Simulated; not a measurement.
# CaZn: a line through a two-coordinate scan, part 2 of 2

How does the energy of CaZn (Fm-3m, No. 225; 2 atoms in the cell) vary with volume per atom, at c/a of the conventional cell = 0.886?

DFT PBE, scalar-relativistic, plane waves, PAW.

### Step 5. Grid point (29.22 Å³, 0.886)

File input.yaml:

```yaml
crystal:
  lattice:
    - [0.0, 3.2073592716, 2.8407581068]
    - [3.2073592716, 0.0, 2.8407581068]
    - [3.2073592716, 3.2073592716, 0.0]
  atoms:
    - { symbol: Ca, position: [0.0, 0.0, 0.0] }
    - { symbol: Zn, position: [0.5, 0.5, 0.5] }
basis:
  ecutwfc: 520.0
kpoints:
  mp_grid: { grid: [14, 14, 14] }
hamiltonian:
  xc: pbe
scf:
  occupations: { method: gaussian, width: 0.15 }
output:
  forces: true
  stress: true
  eigenvalues: true
```

On the command line:

```console
$ dft run input.yaml --threads 1 --pin off --max-ram 2048MiB --backend cpu --events-out ev --progress --plain --runs-dir out
```

What it wrote:

```text
Warning: RAYON_NUM_THREADS=1 ignored (pool sized by the plan → 1); use --threads N
Engine: dft, aarch64-unknown-linux-gnu
Pseudopotentials: kind: paw
Pseudopotential: Ca, paw, valence charge 10, recommended cutoff 420 eV (normal), Ca.paw
Pseudopotential: Zn, paw, valence charge 12, recommended cutoff 420 eV (normal), Zn.paw
Functional definition: PBE
  parameter kappa = 0.804
  parameter beta = 0.06672455060314922
  exchange = pbe_x(kappa = kappa, mu = beta*pi^2/3)
  correlation = pbe_c(beta = beta)
Crystal: 2 atoms, lattice volume = 58.447 Å³
Basis set: ecut = 520 eV, 1575 PW (Γ), exchange–correlation on 64×64×72 points (8 copies of the dense FFT grid, shifted against one another)
Bands: 15, of which v1, the nominal top of the filled ones, is band 11 counted from 1 (10 counted from 0)
Symmetry: 16 space group operations
Space group: I4/mmm (ITA 139), of the structure as read, at distance tolerance 3.9e-5 Å
k-points: 244 of 2744
Non-local potential: Ca, projectors of the file, l = 0: 3, l = 1: 2, l = 2: 2
Non-local potential: Zn, projectors of the file, l = 0: 2, l = 1: 2, l = 2: 3, l = 3: 1
PAW form: soft (Blöchl's): semilocal exchange-correlation on the pseudo side does not see the compensation charge
PAW one-centre angular grid: Ca, 110 points (default); XC on 64 Gauss nodes
PAW one-centre angular grid: Zn, 590 points (default); XC on 64 Gauss nodes
Initial density: superposition of atomic densities (neutral atoms: chi_scale 0, normalization atom), corrected by the library's trained network
Initial wavefunctions: pseudopotential atomic-orbital guess
Functional: x = pbe(κ = 0.804, μ = 0.2195149727645171), c = pbe(β = 0.06672455060314922)
SCF iter   1: F=—  HF=-5135.869277 eV  |F-HF|=—  |Δ(HF+E_count)|=         —  Δρ=1.56e-3  dr2=2.23e-3  ethr=1.77e-3  ⟨swp⟩=6.3  Hψ=22005  notcnv=0
preconditioner: auto → Kerker (q_TF=auto, 2.318 Å⁻¹)  [metal: Δε(μ)=0.009 eV  Ē_g=8.123 eV  σ=0.150 eV  W_gap=0.04  n_scr=14 (ndim 8)  ℏωp=18.2 eV  f_vac=0.000  D(μ)=1.35/eV (n_scr^D=12)]
SCF iter   2: F=—  HF=-5135.869362 eV  |F-HF|=—  |Δ(HF+E_count)|=   8.46e-5  Δρ=1.09e-3  dr2=1.06e-3  ethr=1.01e-5  ⟨swp⟩=1.9  Hψ=6634  notcnv=0
SCF iter   3: F=—  HF=-5135.869322 eV  |F-HF|=—  |Δ(HF+E_count)|=   3.94e-5  Δρ=5.50e-4  dr2=1.61e-4  ethr=4.82e-6  ⟨swp⟩=2.0  Hψ=5277  notcnv=0
SCF iter   4: F=—  HF=-5135.869258 eV  |F-HF|=—  |Δ(HF+E_count)|=   6.44e-5  Δρ=2.13e-4  dr2=1.73e-5  ethr=7.34e-7  ⟨swp⟩=2.0  Hψ=5289  notcnv=0
SCF iter   5: F=—  HF=-5135.869258 eV  |F-HF|=—  |Δ(HF+E_count)|=   1.28e-7  Δρ=8.12e-5  dr2=3.07e-6  ethr=7.86e-8  ⟨swp⟩=2.0  Hψ=4855  notcnv=0
SCF iter   6: F=—  HF=-5135.869260 eV  |F-HF|=—  |Δ(HF+E_count)|=   1.70e-6  Δρ=1.71e-5  dr2=1.80e-7  ethr=1.39e-8  ⟨swp⟩=3.0  Hψ=5390  notcnv=0
SCF iter   7: F=-5135.869260 eV  HF=-5135.869260 eV  |F-HF|=2.93e-9  |Δ(HF+E_count)|=   5.02e-8  Δρ=6.58e-6  dr2=1.76e-8  ethr=4.55e-10  ⟨swp⟩=4.6  Hψ=13737  notcnv=0
SCF 1 converged in 7 iterations: F = -5135.869260 eV  dr2 = 1.76e-8
SCF converged after 7 iterations
Free energy (F): -5135.869260 eV
Harris-Foulkes:  -5135.869260 eV  (|F-HF|=2.93e-9)
Internal energy: -5135.853990 eV  (E = F + TS)
E sigma→0 (E₀):  -5135.861625 eV
Entropy (-TS):   -0.015270 eV (-7.635 meV/atom)
Fermi energy:    6.003687 eV
--- Per-component energies (eV) ---
  E_band       = -168.365930
  E_kinetic    = 407.148290
  E_local      = -2738.490465  (includes V_loc(G=0)·N_el)
  E_nonlocal   = 673.305467
  E_hartree    = 1082.903168
  E_xc         = -273.630744
  E_vxc        = -221.794482  (∫ρ·V_xc dr)
  E_paw        = -2681.869306  (= ΣΔE_a)
  E_vpaw       = -454.335611  (= ΣTr[D̂ρ^β])
  E_aug_tail   = 0.000012  (compensation charges beyond the density's cutoff)
  E_ewald      = -1605.220412
  E_smearing   = -0.015270  (= −TS)
  E_closure    = 0.000000  (closes the sum)
  Σ components = -5135.869260   (vs F -5135.869260, Δ=0.00e0)
--- Forces (eV/Å), atoms counted from 1 ---
  atom   1  Ca    -0.00000000    -0.00000000     0.00000000
  atom   2  Zn     0.00000000     0.00000000    -0.00000000
  max |Σ_I F_I| component: 4.97e-29 eV/Å
--- Stress (GPa, compression-positive) ---
       -2.644324       0.000000       0.000000
        0.000000      -2.644324       0.000000
        0.000000       0.000000       7.797000
  P = ⅓ Tr σ = 0.8361 GPa (8.361 kbar)
--- Band table (eV; the first three rows and the last of 244) ---
  k-point 0: bands = ["-35.5314", "-16.5541", "-16.5046", "-16.5046", "-1.3416", "-1.2661", "-1.2661", "-1.2079", "-1.1515", "0.0210", "8.3609", "8.3609", "8.8844", "8.9830", "9.2142"]
  k-point 1: bands = ["-35.5312", "-16.5556", "-16.5061", "-16.5052", "-1.3381", "-1.2645", "-1.2637", "-1.2062", "-1.1511", "0.0845", "8.2148", "8.3180", "8.7868", "8.8643", "9.0404"]
  k-point 2: bands = ["-35.5308", "-16.5601", "-16.5099", "-16.5070", "-1.3284", "-1.2602", "-1.2573", "-1.2009", "-1.1500", "0.2735", "7.6726", "8.0745", "8.4548", "8.8282", "8.9919"]
  k-point 243: bands = ["-35.5259", "-16.6029", "-16.5313", "-16.5313", "-1.3473", "-1.2019", "-1.1903", "-1.1903", "-1.1662", "2.5696", "5.4938", "7.0045", "7.5326", "7.5326", "9.8456"]
```

Run time: 14 s. Hardware: 1 thread of Arm Neoverse V2, shared host; peak memory 0.51 GiB.

That is 74 meV/atom from the zero.

### Step 6. Point (30.39 Å³, 0.886)

input.yaml, as its differences from that of step 5:

```diff
@@ -2,5 +2,5 @@
   lattice:
-    - [0.0, 3.2073592716, 2.8407581068]
-    - [3.2073592716, 0.0, 2.8407581068]
-    - [3.2073592716, 3.2073592716, 0.0]
+    - [0.0, 3.2495573943, 2.8781329841]
+    - [3.2495573943, 0.0, 2.8781329841]
+    - [3.2495573943, 3.2495573943, 0.0]
   atoms:
```

On the command line:

```console
$ dft run input.yaml --threads 1 --pin off --max-ram 2048MiB --backend cpu --events-out ev --progress --plain --runs-dir out
```

What it wrote:

```text
Warning: RAYON_NUM_THREADS=1 ignored (pool sized by the plan → 1); use --threads N
[... 9 set-up lines as earlier in the session ...]
Crystal: 2 atoms, lattice volume = 60.784 Å³
Basis set: ecut = 520 eV, 1635 PW (Γ), exchange–correlation on 72×72×72 points (8 copies of the dense FFT grid, shifted against one another)
Bands: 15, of which v1, the nominal top of the filled ones, is band 11 counted from 1 (10 counted from 0)
[... 2 set-up lines as earlier in the session ...]
k-points: 244 of 2744
[... 8 set-up lines as earlier in the session ...]
SCF iter   1: F=—  HF=-5135.873738 eV  |F-HF|=—  |Δ(HF+E_count)|=         —  Δρ=1.54e-3  dr2=2.09e-3  ethr=1.77e-3  ⟨swp⟩=6.3  Hψ=21989  notcnv=0
preconditioner: auto → Kerker (q_TF=auto, 2.303 Å⁻¹)  [metal: Δε(μ)=0.004 eV  Ē_g=8.021 eV  σ=0.150 eV  W_gap=0.02  n_scr=14 (ndim 8)  ℏωp=17.8 eV  f_vac=0.000  D(μ)=1.37/eV (n_scr^D=12)]
SCF iter   2: F=—  HF=-5135.873838 eV  |F-HF|=—  |Δ(HF+E_count)|=   1.00e-4  Δρ=1.06e-3  dr2=1.02e-3  ethr=9.49e-6  ⟨swp⟩=2.1  Hψ=6840  notcnv=0
SCF iter   3: F=—  HF=-5135.873776 eV  |F-HF|=—  |Δ(HF+E_count)|=   6.22e-5  Δρ=2.80e-4  dr2=6.23e-5  ethr=4.65e-6  ⟨swp⟩=2.8  Hψ=5173  notcnv=0
SCF iter   4: F=—  HF=-5135.873780 eV  |F-HF|=—  |Δ(HF+E_count)|=   4.66e-6  Δρ=2.88e-4  dr2=2.66e-5  ethr=2.83e-7  ⟨swp⟩=2.0  Hψ=5343  notcnv=0
SCF iter   5: F=—  HF=-5135.873767 eV  |F-HF|=—  |Δ(HF+E_count)|=   1.35e-5  Δρ=7.35e-5  dr2=2.82e-6  ethr=1.21e-7  ⟨swp⟩=2.0  Hψ=4855  notcnv=0
SCF iter   6: F=—  HF=-5135.873768 eV  |F-HF|=—  |Δ(HF+E_count)|=   1.52e-6  Δρ=1.45e-5  dr2=1.43e-7  ethr=1.28e-8  ⟨swp⟩=2.0  Hψ=4163  notcnv=0
SCF iter   7: F=-5135.873769 eV  HF=-5135.873769 eV  |F-HF|=3.26e-9  |Δ(HF+E_count)|=   8.04e-8  Δρ=5.53e-6  dr2=1.39e-8  ethr=4.55e-10  ⟨swp⟩=4.4  Hψ=13379  notcnv=0
SCF 1 converged in 7 iterations: F = -5135.873769 eV  dr2 = 1.39e-8
SCF converged after 7 iterations
Free energy (F): -5135.873769 eV
Harris-Foulkes:  -5135.873769 eV  (|F-HF|=3.26e-9)
Internal energy: -5135.858316 eV  (E = F + TS)
E sigma→0 (E₀):  -5135.866042 eV
Entropy (-TS):   -0.015452 eV (-7.726 meV/atom)
Fermi energy:    5.685935 eV
--- Per-component energies (eV) ---
  E_band       = -175.748896
  E_kinetic    = 406.447424
  E_local      = -2772.472605  (includes V_loc(G=0)·N_el)
  E_nonlocal   = 673.463461
  E_hartree    = 1096.425950
  E_xc         = -273.258923
  E_vxc        = -221.296481  (∫ρ·V_xc dr)
  E_paw        = -2682.088302  (= ΣΔE_a)
  E_vpaw       = -454.738389  (= ΣTr[D̂ρ^β])
  E_aug_tail   = 0.000009  (compensation charges beyond the density's cutoff)
  E_ewald      = -1584.375331
  E_smearing   = -0.015452  (= −TS)
  E_closure    = 0.000000  (closes the sum)
  Σ components = -5135.873769   (vs F -5135.873769, Δ=0.00e0)
--- Forces (eV/Å), atoms counted from 1 ---
  atom   1  Ca    -0.00000000     0.00000000     0.00000000
  atom   2  Zn     0.00000000    -0.00000000    -0.00000000
  max |Σ_I F_I| component: 4.18e-29 eV/Å
--- Stress (GPa, compression-positive) ---
       -3.278477      -0.000000       0.000000
       -0.000000      -3.278477       0.000000
        0.000000       0.000000       6.002947
  P = ⅓ Tr σ = -0.1847 GPa (-1.847 kbar)
--- Band table (eV; the first three rows and the last of 244) ---
  k-point 0: bands = ["-35.9652", "-16.9753", "-16.9371", "-16.9371", "-1.6125", "-1.5409", "-1.5409", "-1.4887", "-1.4365", "-0.1871", "7.9929", "7.9929", "8.4956", "8.5809", "8.7911"]
  k-point 1: bands = ["-35.9651", "-16.9766", "-16.9383", "-16.9376", "-1.6094", "-1.5395", "-1.5388", "-1.4871", "-1.4361", "-0.1259", "7.8501", "7.9512", "8.3982", "8.4684", "8.6294"]
  k-point 2: bands = ["-35.9647", "-16.9804", "-16.9415", "-16.9391", "-1.6010", "-1.5357", "-1.5331", "-1.4825", "-1.4352", "0.0563", "7.3159", "7.7149", "8.0701", "8.4365", "8.5940"]
  k-point 243: bands = ["-35.9608", "-17.0166", "-16.9597", "-16.9597", "-1.6198", "-1.4812", "-1.4728", "-1.4728", "-1.4511", "2.2865", "5.1663", "6.6954", "7.1569", "7.1569", "9.4027"]
```

It took 14 s on 1 thread of Arm Neoverse V2, shared host; peak memory 0.53 GiB.

Energy on the map's scale: 72 meV/atom.

### Step 7. Point (31.56 Å³, 0.886)

input.yaml, as its differences from that of step 6:

```diff
@@ -2,5 +2,5 @@
   lattice:
-    - [0.0, 3.2495573943, 2.8781329841]
-    - [3.2495573943, 0.0, 2.8781329841]
-    - [3.2495573943, 3.2495573943, 0.0]
+    - [0.0, 3.2906980728, 2.914571283]
+    - [3.2906980728, 0.0, 2.914571283]
+    - [3.2906980728, 3.2906980728, 0.0]
   atoms:
```

On the command line:

```console
$ dft run input.yaml --threads 1 --pin off --max-ram 2048MiB --backend cpu --events-out ev --progress --plain --runs-dir out
```

What it wrote:

```text
Warning: RAYON_NUM_THREADS=1 ignored (pool sized by the plan → 1); use --threads N
[... 9 set-up lines as earlier in the session ...]
Crystal: 2 atoms, lattice volume = 63.122 Å³
Basis set: ecut = 520 eV, 1707 PW (Γ), exchange–correlation on 72×72×72 points (8 copies of the dense FFT grid, shifted against one another)
Bands: 15, of which v1, the nominal top of the filled ones, is band 11 counted from 1 (10 counted from 0)
[... 1 set-up line as earlier in the session ...]
Space group: I4/mmm (ITA 139), of the structure as read, at distance tolerance 4.0e-5 Å
k-points: 244 of 2744
[... 8 set-up lines as earlier in the session ...]
SCF iter   1: F=—  HF=-5135.864638 eV  |F-HF|=—  |Δ(HF+E_count)|=         —  Δρ=1.52e-3  dr2=1.94e-3  ethr=1.77e-3  ⟨swp⟩=6.2  Hψ=21669  notcnv=0
preconditioner: auto → Kerker (q_TF=auto, 2.289 Å⁻¹)  [metal: Δε(μ)=0.012 eV  Ē_g=7.928 eV  σ=0.150 eV  W_gap=0.05  n_scr=14 (ndim 8)  ℏωp=17.5 eV  f_vac=0.000  D(μ)=1.39/eV (n_scr^D=12)]
SCF iter   2: F=—  HF=-5135.864778 eV  |F-HF|=—  |Δ(HF+E_count)|=   1.40e-4  Δρ=1.03e-3  dr2=9.77e-4  ethr=8.84e-6  ⟨swp⟩=2.3  Hψ=7141  notcnv=0
SCF iter   3: F=—  HF=-5135.864748 eV  |F-HF|=—  |Δ(HF+E_count)|=   3.02e-5  Δρ=1.96e-4  dr2=3.36e-5  ethr=4.44e-6  ⟨swp⟩=2.0  Hψ=4121  notcnv=0
SCF iter   4: F=—  HF=-5135.864751 eV  |F-HF|=—  |Δ(HF+E_count)|=   2.86e-6  Δρ=9.46e-5  dr2=5.67e-6  ethr=1.53e-7  ⟨swp⟩=2.0  Hψ=5220  notcnv=0
SCF iter   5: F=—  HF=-5135.864754 eV  |F-HF|=—  |Δ(HF+E_count)|=   3.23e-6  Δρ=1.18e-4  dr2=4.90e-6  ethr=2.58e-8  ⟨swp⟩=2.0  Hψ=5358  notcnv=0
SCF iter   6: F=—  HF=-5135.864752 eV  |F-HF|=—  |Δ(HF+E_count)|=   2.29e-6  Δρ=2.68e-5  dr2=3.54e-7  ethr=2.23e-8  ⟨swp⟩=2.0  Hψ=4855  notcnv=0
SCF iter   7: F=-5135.864752 eV  HF=-5135.864752 eV  |F-HF|=4.74e-9  |Δ(HF+E_count)|=   1.65e-8  Δρ=3.26e-6  dr2=8.38e-9  ethr=4.55e-10  ⟨swp⟩=5.2  Hψ=15125  notcnv=0
SCF 1 converged in 7 iterations: F = -5135.864752 eV  dr2 = 8.38e-9
SCF converged after 7 iterations
Free energy (F): -5135.864752 eV
Harris-Foulkes:  -5135.864752 eV  (|F-HF|=4.74e-9)
Internal energy: -5135.849104 eV  (E = F + TS)
E sigma→0 (E₀):  -5135.856928 eV
Entropy (-TS):   -0.015647 eV (-7.824 meV/atom)
Fermi energy:    5.391242 eV
--- Per-component energies (eV) ---
  E_band       = -182.644232
  E_kinetic    = 405.808804
  E_local      = -2804.880456  (includes V_loc(G=0)·N_el)
  E_nonlocal   = 673.616959
  E_hartree    = 1109.379930
  E_xc         = -272.912807
  E_vxc        = -220.832907  (∫ρ·V_xc dr)
  E_paw        = -2682.294260  (= ΣΔE_a)
  E_vpaw       = -455.115013  (= ΣTr[D̂ρ^β])
  E_aug_tail   = 0.000017  (compensation charges beyond the density's cutoff)
  E_ewald      = -1564.567292
  E_smearing   = -0.015647  (= −TS)
  E_closure    = 0.000000  (closes the sum)
  Σ components = -5135.864752   (vs F -5135.864752, Δ=0.00e0)
--- Forces (eV/Å), atoms counted from 1 ---
  atom   1  Ca     0.00000000     0.00000000    -0.00000000
  atom   2  Zn     0.00000000    -0.00000000    -0.00000000
  max |Σ_I F_I| component: 6.73e-29 eV/Å
--- Stress (GPa, compression-positive) ---
       -3.771394      -0.000000       0.000000
       -0.000000      -3.771394       0.000000
        0.000000       0.000000       4.471628
  P = ⅓ Tr σ = -1.0237 GPa (-10.237 kbar)
--- Band table (eV; the first three rows and the last of 244) ---
  k-point 0: bands = ["-36.3723", "-17.3709", "-17.3427", "-17.3427", "-1.8652", "-1.7975", "-1.7975", "-1.7507", "-1.7023", "-0.3775", "7.6490", "7.6490", "8.1315", "8.2051", "8.3959"]
  k-point 1: bands = ["-36.3722", "-17.3720", "-17.3437", "-17.3431", "-1.8625", "-1.7963", "-1.7956", "-1.7493", "-1.7020", "-0.3185", "7.5094", "7.6083", "8.0344", "8.0986", "8.2463"]
  k-point 2: bands = ["-36.3719", "-17.3752", "-17.3463", "-17.3444", "-1.8552", "-1.7929", "-1.7906", "-1.7452", "-1.7011", "-0.1427", "6.9828", "7.3793", "7.7112", "8.0705", "8.2220"]
  k-point 243: bands = ["-36.3687", "-17.4060", "-17.3619", "-17.3619", "-1.8738", "-1.7421", "-1.7360", "-1.7360", "-1.7167", "2.0238", "4.8656", "6.4069", "6.8103", "6.8103", "8.9888"]
```

Run time: 14 s. Hardware: 1 thread of Arm Neoverse V2, shared host; peak memory 0.54 GiB.

Energy on the map's scale: 76 meV/atom.

### Step 8. Results

This closing draws on all 2 parts.

| volume per atom (Å³) | step | energy (meV/atom) | slope (meV/atom per Å³) | pressure (GPa) |
| --- | --- | --- | --- | --- |
| 25.72 | 3 | 138 | −34.0 | 5.4 |
| 26.89 | 4 | 105 | −22.4 | 3.6 |
| 28.05 | – | 85 | −13.0 | 2.1 |
| 29.22 | 5 | 74 | −5.2 | 0.8 |
| 30.39 | 6 | 72 | 1.2 | −0.2 |
| 31.56 | 7 | 76 | 6.4 | −1.0 |
| 32.73 | – | 87 | 10.7 | −1.7 |

Energies count from the relaxed crystal. Rows without a step come from runs not printed here or follow by symmetry. Slopes come from the forces (and the stress, where the cell changes), not from differences of energies.

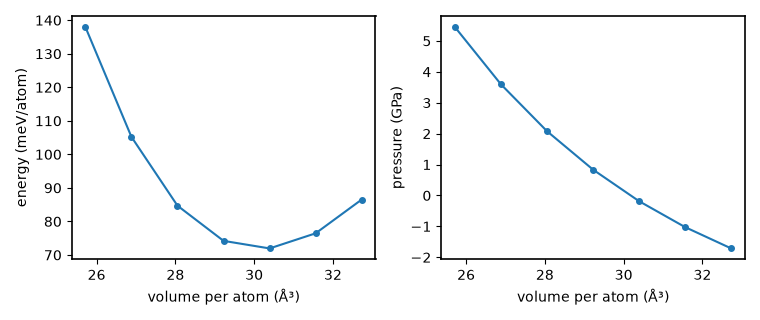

Energy and pressure along the line.

**Reading.** Along the line the energy is lowest at 30.39 Å³, 72 meV/atom from the zero. Energies and slopes round the minimum, fitted together, put the minimum at 30.164 Å³, with a curvature of about 5.1 meV/atom per (Å³)². V·d²E/dV² there is about 25 GPa, a bulk modulus under this line's constraint. The highest point computed, at 25.72 Å³, lies 66 meV/atom above the lowest. This is one cut through a surface in two coordinates; the map's lowest point lies off it.
